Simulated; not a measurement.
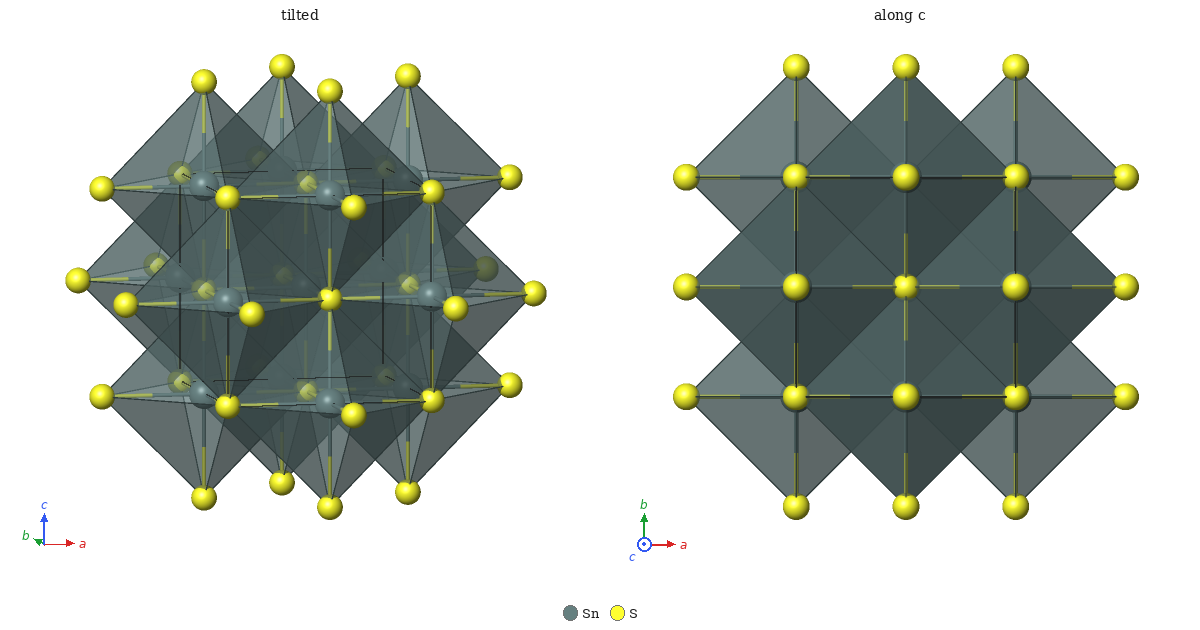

The crystal in a polyhedral representation, seen slightly off an axis and along the c axis. Thin lines show the conventional unit cell, with boundary atoms drawn in all their periodic places. Some atoms of the next cells are drawn as well. Cell: a = 5.188 Å, b = 5.188 Å, c = 5.188 Å, α = 90.00°, β = 90.00°, γ = 90.00°.

Chemical formula SnS. It belongs to space group Fm-3m (No. 225) and has a face-centred cubic lattice. Prototype: rock salt (NaCl type). It has 8 atoms to the cell (4 Sn, 4 S). The polyhedra are SnS6 octahedra; they share corners and edges. Each Sn atom is coordinated by six S in an octahedral arrangement at about 2.6 Å. Around each S lie six Sn in an octahedral arrangement at about 2.6 Å. The bonds build a three-dimensional framework.

Its origin is a structure as deposited in the Crystallography Open Database. The cell was then strained or its atoms displaced on purpose. A calculation with the program used it as input.

At this level of theory the cell isn't at rest (compressed, at 35 GPa), so its distances can differ from those at equilibrium, the more so the softer the solid.

Time and hardware: the PBE+D3(BJ) elastic-constant run behind this (2 atoms in its input) took 30 s (wall time) on one thread of AMD EPYC 9R45 (Zen 5), with a peak memory of 0.56 GiB. Launch command: `dft run input.yaml --threads 1 --pin off --max-ram 3072MiB --backend cpu --events-out ev --progress --plain --runs-dir out`. The host was shared, and the program was a development build.
